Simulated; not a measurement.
# RbBr: thermal expansion from first principles

RbBr in the cubic space group Fm3̄m, with a = 6.925 Å. Computed with r²SCAN phonons from the program in the quasi-harmonic approximation.

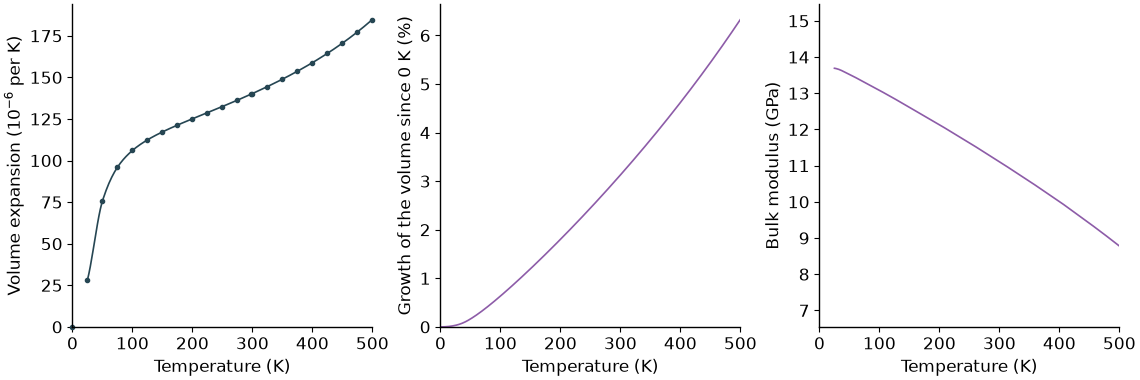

At 300 K the volume grows by 140.3 × 10⁻⁶ per kelvin, which is 46.8 × 10⁻⁶ for a length. From 0 to 500 K the volume grows by 6.33 % in all. The bulk modulus falls from 13.7 GPa near 0 K to 8.8 GPa at 500 K. These are quasi-harmonic values: phonons at several volumes, no other anharmonic effects.

Run time: 45 min on 4 threads of Arm Neoverse N1, shared host (DFPT phonons and thermal expansion, r2SCAN, RbBr, 2 atoms, k-mesh 8×8×8, cutoff 580 eV, q-mesh 2×2×2).
